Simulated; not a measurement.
## Phonon calculation of ScF3

The run: phonon calculation of ScF3 (4 atoms in the cell). Method and program: DFT, PBEsol, all-electron LAPW, scalar-relativistic; harmonic phonons by finite displacements, no spin polarisation.

The structure derives from an entry of the Crystallography Open Database.

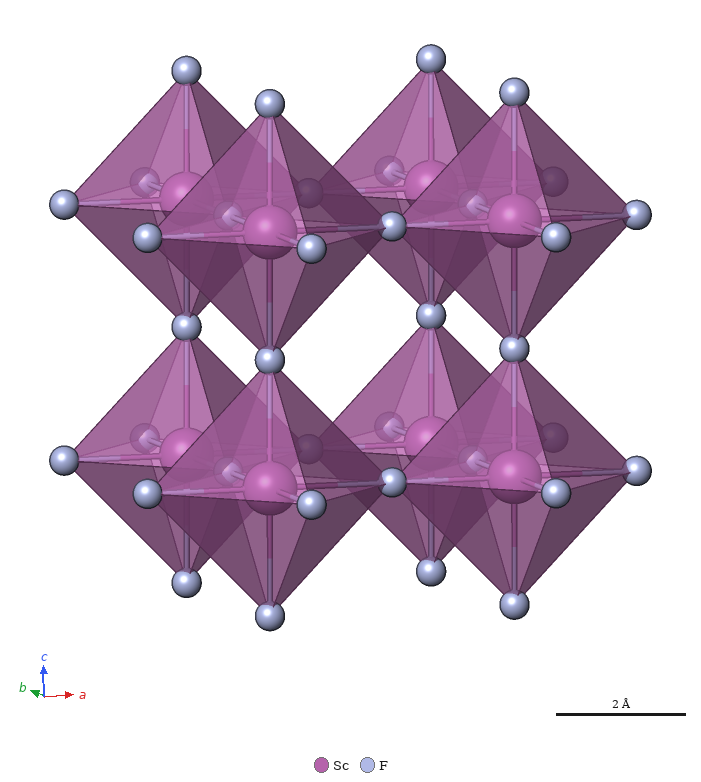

*The structure as given in the input (polyhedral view of the cell of the calculation, seen slightly off an axis; polyhedra are completed across the faces of the cell). An atom can appear more than once, as a periodic image.*

## Summary

| quantity | value |
| --- | --- |
| outcome | converged |
| space group (tolerance 0.01 Å) | Pm-3m (221) |
| electrons in bands (core shells apart) | 46 |
| free energy | −28911.2345 eV |
| Fermi energy | −0.211 eV |
| gap on the k-point mesh | 6.26 eV |
| largest force (length of the vector) | under 0.001 eV/Å |
| hardware | 1 thread of Arm Neoverse V1, 24 GiB of memory available, shared host |
| wall time | 6 min |
| peak memory | 0.73 GiB |

## Input
```yaml
crystal:
  lattice:
    - [2.84224937248, 1.64097344031, 2.32227880187]
    - [-2.84224937248, 1.64097344031, 2.32227880187]
    - [0.0, -3.28194688062, 2.32227880187]
  atoms:
    - { symbol: Sc, position: [0.0, 0.0, 0.0] }
    - { symbol: F, position: [0.5, -5.6426e-08, 1.000000056426] }
    - { symbol: F, position: [1.000000056426, 0.5, -5.6426e-08] }
    - { symbol: F, position: [-5.6426e-08, 1.000000056426, 0.5] }
kpoints:
  mp_grid: { grid: [6, 6, 6] }
scf:
  occupations: { method: fixed }
hamiltonian:
  xc: pbesol
  pseudopotentials: { kind: all_electron, lapw: { basis_error: 0.001 } }
phonons:
  supercell: [1, 1, 1]
```

Launch command:
```bash
dft run input.yaml --threads 1 --pin off --max-ram 3072MiB --backend cpu --events-out ev --progress --plain --runs-dir out
```

## The program's output
```
LAPW: plane waves up to 10.308 Å⁻¹, error target 1.0e-3 eV per atom; small_component_spin mean_spin; F in spheres of 0.934 Å, 9 of its electrons in bands, Dirac shells []; Sc in spheres of 1.015 Å, 19 of its electrons in bands, Dirac shells [] (how accurate: hamiltonian.pseudopotentials.lapw.basis_error, Limitations)
Engine: dft, aarch64-unknown-linux-gnu
Pseudopotentials: kind: all_electron
Pseudopotential: Sc, LAPW, valence charge 19, lapw/all_electron/scalar/gaussian/Sc, Koelling and Harmon's equation, gaussian nucleus
Pseudopotential: F, LAPW, valence charge 9, lapw/all_electron/scalar/gaussian/F, Koelling and Harmon's equation, gaussian nucleus
Functional definition: PBEsol
  exchange = pbesol_x
  correlation = pbesol_c
davidson cushion auto → on  (no smearing: the cushion is to keep the highest requested band from converging to the state above it; pin scf.eigensolver.cushion to override)
Crystal: 4 atoms, lattice volume = 64.987 Å³
Basis set: ecut = 404.8468646717504 eV, 1213 PW (Γ), exchange–correlation at level 2
Bands: 28, of which v1, the nominal top of the filled ones, is band 23 counted from 1 (22 counted from 0)
Symmetry: 12 space group operations
k-points: 32 of 216
Non-local potential: Sc, projectors of the file, none
Non-local potential: F, projectors of the file, none
Initial density: superposition of atomic densities (chi_scale 0.1, normalization cell, long waves kept (reshape's long-wave potential 0.02 eV rms))
Initial wavefunctions: plane waves of lowest kinetic energy (no species holds an atomic orbital)
Functional: x = pbesol(κ = 0.804, μ = 0.12345679012345678), c = pbesol(β = 0.046)
iter 1 solved again at ethr=8.02e-3 eV; its pass at ethr=1.00e-1 eV (dr2=3.69e0 eV) is discarded
SCF iter   1: F=—  HF=-28913.604041 eV  |F-HF|=—  |Δ(HF+E_count)|=         —  Δρ=7.17e-2  dr2=3.69e0  ethr=8.02e-3  ⟨swp⟩=2.0  Hψ=5907  notcnv=0
preconditioner: auto → Resta (q_TF=auto, 2.576 Å⁻¹)  ε∞=2.7  [insulator: Δε(μ)=9.446 eV  Ē_g=19.616 eV  n_scr=18 (ndim 8)  ℏωp=25.2 eV  f_vac=0.256  ε∞_Penn≈2.7]
iter 2 solved again at ethr=2.41e-4 eV; its pass at ethr=8.01e-3 eV (dr2=1.11e-1 eV) is discarded
SCF iter   2: F=—  HF=-28911.425840 eV  |F-HF|=—  |Δ(HF+E_count)|=    2.18e0  Δρ=1.37e-2  dr2=1.11e-1  ethr=2.41e-4  ⟨swp⟩=2.0  Hψ=5001  notcnv=0
SCF iter   3: F=—  HF=-28911.216431 eV  |F-HF|=—  |Δ(HF+E_count)|=   2.09e-1  Δρ=1.71e-2  dr2=2.44e-1  ethr=2.41e-4  ⟨swp⟩=3.0  Hψ=3319  notcnv=0
SCF iter   4: F=—  HF=-28911.234216 eV  |F-HF|=—  |Δ(HF+E_count)|=   1.78e-2  Δρ=3.62e-3  dr2=1.37e-2  ethr=2.41e-4  ⟨swp⟩=3.1  Hψ=3002  notcnv=0  defer=1
SCF iter   5: F=—  HF=-28911.232488 eV  |F-HF|=—  |Δ(HF+E_count)|=   1.73e-3  Δρ=8.79e-4  dr2=8.54e-4  ethr=2.97e-5  ⟨swp⟩=3.0  Hψ=3040  notcnv=0
SCF iter   6: F=—  HF=-28911.233837 eV  |F-HF|=—  |Δ(HF+E_count)|=   1.35e-3  Δρ=5.02e-4  dr2=3.00e-4  ethr=1.86e-6  ⟨swp⟩=3.2  Hψ=3120  notcnv=0
SCF iter   7: F=—  HF=-28911.234422 eV  |F-HF|=—  |Δ(HF+E_count)|=   5.85e-4  Δρ=9.12e-5  dr2=1.15e-5  ethr=6.52e-7  ⟨swp⟩=3.2  Hψ=3058  notcnv=0
SCF iter   8: F=—  HF=-28911.234476 eV  |F-HF|=—  |Δ(HF+E_count)|=   5.41e-5  Δρ=2.71e-5  dr2=6.38e-7  ethr=2.50e-8  ⟨swp⟩=3.2  Hψ=3228  notcnv=0
SCF iter   9: F=—  HF=-28911.234478 eV  |F-HF|=—  |Δ(HF+E_count)|=   1.70e-6  Δρ=2.70e-6  dr2=6.17e-9  ethr=1.39e-9  ⟨swp⟩=3.2  Hψ=3170  notcnv=0
SCF iter  10: F=-28911.234478 eV  HF=-28911.234478 eV  |F-HF|=8.22e-10  |Δ(HF+E_count)|=   5.43e-8  Δρ=5.53e-7  dr2=3.19e-10  ethr=1.51e-11 (applied; sched 1.34e-11)  ⟨swp⟩=3.2  Hψ=3248  notcnv=0
SCF 1 converged in 10 iterations: F = -28911.234478 eV  dr2 = 3.19e-10
Symmetry: 2 space group operations
k-points: 68 of 216 (time reversal used)
Initial density: handed on by an earlier stage of this run
Initial wavefunctions: plane waves of lowest kinetic energy (no species holds an atomic orbital; no wavefunctions were taken with the density)
iter 1 solved again at ethr=4.58e-7 eV; its pass at ethr=1.00e-1 eV (dr2=2.11e-4 eV) is discarded
SCF iter   1: F=—  HF=-28911.234077 eV  |F-HF|=—  |Δ(HF+E_count)|=         —  Δρ=3.69e-4  dr2=6.22e-5  ethr=4.58e-7  ⟨swp⟩=4.2  Hψ=14917  notcnv=0
preconditioner: auto → Resta (q_TF=auto, 2.576 Å⁻¹)  ε∞=3.1  [insulator: Δε(μ)=6.261 eV  Ē_g=17.596 eV  n_scr=18 (ndim 8)  ℏωp=25.2 eV  f_vac=0.356  ε∞_Penn≈3.1]
SCF iter   2: F=—  HF=-28911.234059 eV  |F-HF|=—  |Δ(HF+E_count)|=   1.76e-5  Δρ=1.83e-4  dr2=1.66e-5  ethr=1.35e-7  ⟨swp⟩=2.1  Hψ=6125  notcnv=0  defer=1
iter 3 solved again at ethr=1.54e-9 eV; its pass at ethr=3.62e-8 eV (dr2=7.07e-7 eV) is discarded
SCF iter   3: F=—  HF=-28911.234061 eV  |F-HF|=—  |Δ(HF+E_count)|=   1.39e-6  Δρ=3.36e-5  dr2=7.03e-7  ethr=1.54e-9  ⟨swp⟩=2.0  Hψ=10799  notcnv=0
SCF iter   4: F=—  HF=-28911.234062 eV  |F-HF|=—  |Δ(HF+E_count)|=   9.40e-7  Δρ=1.01e-5  dr2=9.63e-8  ethr=1.53e-9  ⟨swp⟩=3.0  Hψ=6467  notcnv=0
SCF iter   5: F=—  HF=-28911.234062 eV  |F-HF|=—  |Δ(HF+E_count)|=   1.01e-7  Δρ=5.75e-6  dr2=3.24e-8  ethr=2.09e-10  ⟨swp⟩=3.0  Hψ=6927  notcnv=0
SCF iter   6: F=—  HF=-28911.234062 eV  |F-HF|=—  |Δ(HF+E_count)|=   1.34e-9  Δρ=2.12e-6  dr2=7.67e-9  ethr=7.04e-11  ⟨swp⟩=3.0  Hψ=6461  notcnv=0
SCF iter   7: F=-28911.234062 eV  HF=-28911.234062 eV  |F-HF|=8.88e-10  |Δ(HF+E_count)|=   1.21e-8  Δρ=5.62e-7  dr2=4.48e-10  ethr=1.67e-11  ⟨swp⟩=3.0  Hψ=6725  notcnv=0
SCF 2 converged in 7 iterations: F = -28911.234062 eV  dr2 = 4.48e-10
iter 1 solved again at ethr=6.74e-7 eV; its pass at ethr=1.00e-1 eV (dr2=3.10e-4 eV) is discarded
SCF iter   1: F=—  HF=-28911.234149 eV  |F-HF|=—  |Δ(HF+E_count)|=         —  Δρ=4.34e-4  dr2=1.61e-4  ethr=6.74e-7  ⟨swp⟩=4.1  Hψ=14849  notcnv=0
SCF iter   2: F=—  HF=-28911.234093 eV  |F-HF|=—  |Δ(HF+E_count)|=   5.63e-5  Δρ=2.31e-4  dr2=4.79e-5  ethr=3.50e-7  ⟨swp⟩=2.2  Hψ=6143  notcnv=0  defer=1
iter 3 solved again at ethr=2.60e-9 eV; its pass at ethr=1.04e-7 eV (dr2=1.19e-6 eV) is discarded
SCF iter   3: F=—  HF=-28911.234082 eV  |F-HF|=—  |Δ(HF+E_count)|=   1.10e-5  Δρ=3.85e-5  dr2=1.19e-6  ethr=2.60e-9  ⟨swp⟩=2.0  Hψ=10723  notcnv=0
SCF iter   4: F=—  HF=-28911.234082 eV  |F-HF|=—  |Δ(HF+E_count)|=   3.97e-7  Δρ=6.92e-6  dr2=4.21e-8  ethr=2.59e-9  ⟨swp⟩=2.6  Hψ=6182  notcnv=0
SCF iter   5: F=—  HF=-28911.234082 eV  |F-HF|=—  |Δ(HF+E_count)|=   2.60e-8  Δρ=4.44e-6  dr2=1.45e-8  ethr=9.16e-11  ⟨swp⟩=3.0  Hψ=7072  notcnv=0
SCF iter   6: F=—  HF=-28911.234082 eV  |F-HF|=—  |Δ(HF+E_count)|=  6.26e-10  Δρ=1.85e-6  dr2=2.75e-9  ethr=3.15e-11  ⟨swp⟩=3.0  Hψ=6712  notcnv=0
SCF iter   7: F=-28911.234082 eV  HF=-28911.234082 eV  |F-HF|=8.08e-10  |Δ(HF+E_count)|=   3.65e-9  Δρ=6.03e-7  dr2=4.16e-10  ethr=1.36e-11 (applied; sched 5.99e-12)  ⟨swp⟩=3.0  Hψ=6229  notcnv=0
SCF 3 converged in 7 iterations: F = -28911.234082 eV  dr2 = 4.16e-10
Symmetry: 1 space group operations
k-points: 112 of 216 (time reversal used)
iter 1 solved again at ethr=4.63e-7 eV; its pass at ethr=1.00e-1 eV (dr2=2.13e-4 eV) is discarded
SCF iter   1: F=—  HF=-28911.234330 eV  |F-HF|=—  |Δ(HF+E_count)|=         —  Δρ=2.75e-4  dr2=5.78e-5  ethr=4.63e-7  ⟨swp⟩=4.2  Hψ=24563  notcnv=0
preconditioner: auto → Resta (q_TF=auto, 2.576 Å⁻¹)  ε∞=3.1  [insulator: Δε(μ)=6.261 eV  Ē_g=17.596 eV  n_scr=18 (ndim 8)  ℏωp=25.2 eV  f_vac=0.357  ε∞_Penn≈3.1]
SCF iter   2: F=—  HF=-28911.234323 eV  |F-HF|=—  |Δ(HF+E_count)|=   7.45e-6  Δρ=1.54e-4  dr2=1.91e-5  ethr=1.26e-7  ⟨swp⟩=2.0  Hψ=10083  notcnv=0  defer=2
iter 3 solved again at ethr=1.28e-9 eV; its pass at ethr=4.16e-8 eV (dr2=5.88e-7 eV) is discarded
SCF iter   3: F=—  HF=-28911.234321 eV  |F-HF|=—  |Δ(HF+E_count)|=   1.81e-6  Δρ=2.53e-5  dr2=5.87e-7  ethr=1.28e-9  ⟨swp⟩=2.0  Hψ=17526  notcnv=0
SCF iter   4: F=—  HF=-28911.234321 eV  |F-HF|=—  |Δ(HF+E_count)|=   3.19e-7  Δρ=7.26e-6  dr2=4.72e-8  ethr=1.28e-9  ⟨swp⟩=3.0  Hψ=10368  notcnv=0
SCF iter   5: F=—  HF=-28911.234321 eV  |F-HF|=—  |Δ(HF+E_count)|=   7.04e-9  Δρ=4.40e-6  dr2=1.59e-8  ethr=1.03e-10  ⟨swp⟩=3.0  Hψ=11594  notcnv=0
SCF iter   6: F=—  HF=-28911.234321 eV  |F-HF|=—  |Δ(HF+E_count)|=   5.90e-9  Δρ=1.78e-6  dr2=3.05e-9  ethr=3.45e-11  ⟨swp⟩=3.0  Hψ=10702  notcnv=0
SCF iter   7: F=-28911.234321 eV  HF=-28911.234321 eV  |F-HF|=6.98e-10  |Δ(HF+E_count)|=   5.76e-9  Δρ=4.85e-7  dr2=2.70e-10  ethr=1.38e-11 (applied; sched 6.63e-12)  ⟨swp⟩=3.0  Hψ=10411  notcnv=0
SCF 4 converged in 7 iterations: F = -28911.234321 eV  dr2 = 2.70e-10
SCF converged after 10 iterations
Free energy (F): -28911.234478 eV
Harris-Foulkes:  -28911.234478 eV  (|F-HF|=8.22e-10)
Internal energy: -28911.234478 eV  (E = F + TS)
E sigma→0 (E₀):  -28911.234478 eV
Fermi energy:    -0.210609 eV
--- Per-component energies (eV) ---
  E_band       = -7487.691652
  E_kinetic    = 29079.182394
  E_xc         = -1864.195766
  E_electrostatic = -56126.221106  (all electrons and nuclei)
  E_smearing   = -0.000000  (= −TS)
  E_closure    = 0.000000  (closes the sum)
  E_atoms      = -28884.555758  (free atoms, spherical and without spin; not in F)
  Σ components = -28911.234478   (vs F -28911.234478, Δ=0.00e0)
  Basis errors (estimates in eV, not in F): energy 4.8e-4 per atom: plane waves 4.5e-4 (2.7e-4 summed), levels above the bands 0.0e0, relativity 1.4e-7, radial functions 3.1e-5, core shells 3.4e-14; eigenvalues (radial functions only) 2.4e-6; not estimated: angular momenta, meshes, grids; target (lapw.basis_error) 1.0e-3; muffin-tin radii F 0.934 Å, Sc 1.015 Å
--- Forces (eV/Å), atoms counted from 1 ---
  atom   1  Sc     0.00000000     0.00000000     0.00000000
  atom   2  F      0.00000000     0.00000000    -0.00000000
  atom   3  F      0.00000000     0.00000000    -0.00000000
  atom   4  F      0.00000000    -0.00000000     0.00000000
  max |Σ_I F_I| component: 1.32e-29 eV/Å
--- Band table (eV; the first three rows and the last of 32) ---
  k-point 0: bands = ["-649.3385", "-649.3385", "-649.3385", "-464.8676", "-379.0834", "-379.0834", "-379.0833", "-45.9449", "-24.7115", "-24.7115", "-24.7114", "-20.1357", "-19.8731", "-19.8731", "-1.9352", "-1.9340", "-1.9340", "-0.7874", "-0.7874", "-0.7853", "-0.7401", "-0.7385", "-0.7385", "6.0501", "6.0501", "6.0503", "7.7046", "7.7124"]
  k-point 1: bands = ["-649.3385", "-649.3385", "-649.3385", "-464.8676", "-379.0834", "-379.0834", "-379.0833", "-45.9437", "-24.8295", "-24.7104", "-24.7104", "-20.0802", "-19.8718", "-19.7035", "-2.2168", "-1.9029", "-1.9021", "-1.0138", "-0.9020", "-0.9019", "-0.8167", "-0.7538", "-0.7515", "6.0598", "6.2729", "6.2730", "7.7194", "7.9738"]
  k-point 2: bands = ["-649.3385", "-649.3385", "-649.3385", "-464.8676", "-379.0834", "-379.0834", "-379.0833", "-45.9413", "-25.0424", "-24.7083", "-24.7082", "-20.0488", "-19.8693", "-19.2981", "-2.9031", "-1.8100", "-1.8092", "-1.3291", "-1.1772", "-1.1772", "-0.8760", "-0.7516", "-0.7492", "6.0791", "6.7160", "6.7161", "7.7327", "8.5970"]
  k-point 31: bands = ["-649.3385", "-649.3385", "-649.3385", "-464.8676", "-379.0834", "-379.0834", "-379.0833", "-45.9307", "-25.1292", "-25.1287", "-25.1287", "-19.0809", "-19.0809", "-19.0809", "-3.3091", "-3.2082", "-3.2082", "-2.4449", "-2.4436", "-2.4436", "-0.2107", "-0.2106", "-0.2106", "7.6467", "7.6467", "7.6476", "10.5280", "10.5280"]
--- Phonons: 3 displaced members + reference (amplitude 0.01 Å, Σ member SCF iterations 21) ---
  symmetry images taken by strict's conditions (phonons.symmetry_images: auto; settled by no image being taken that strict refuses)
  ASR residual: 2.936e-3 → 0.000e0 eV/Å²; symmetrization residual: 1.525e-3 eV/Å²
  largest component of a force at the reference: 1.3e-29 eV/Å
  ASR residual per site (eV/Å²): 2.94e-3 1.57e-3 1.57e-3 1.57e-3
  Γ frequencies (cm⁻¹): 0.00 0.00 0.00 129.22 129.62 129.62 192.04 192.04 192.13 446.62 446.62 446.85
  density of states and harmonic sums: on the 15×15×15 q-mesh, interpolated from the force constants of a 1×1×1 supercell (no non-analytic term)
  largest difference from the sums on the solved wave vectors: F 4.53e-1 eV, S 7.11e-4 and C_V 2.58e-4 eV/K
  zero-point energy: 0.163733 eV/cell   skipped modes (ω ≤ 0): 3   left out of the sums: 7.41e-5 of the cell's modes: C_V's classical limit lies that fraction below 3 k_B per atom; for a crystal, a wire or a layer, F and S can be off by more, and a phonons.interpolated_qmesh denser along its periods is the remedy for the sampling
```

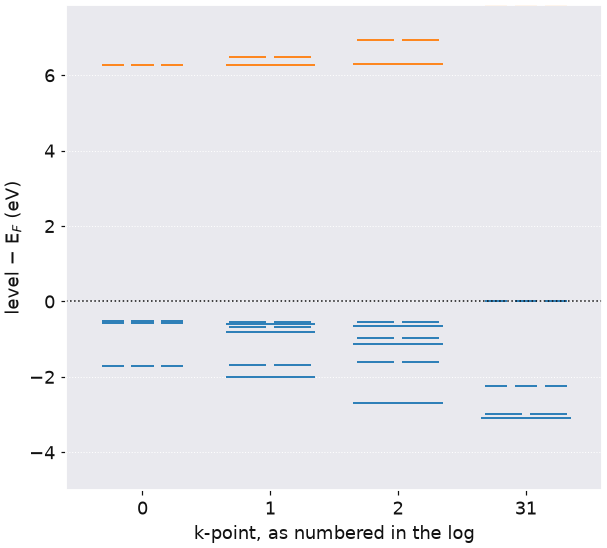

*Kohn–Sham levels near the Fermi level (dotted) at the few k-points that the log prints; levels within 0.02 eV of each other stand side by side.*

Among these points the highest filled and lowest empty levels are 6.26 eV apart, which is the gap on the mesh.
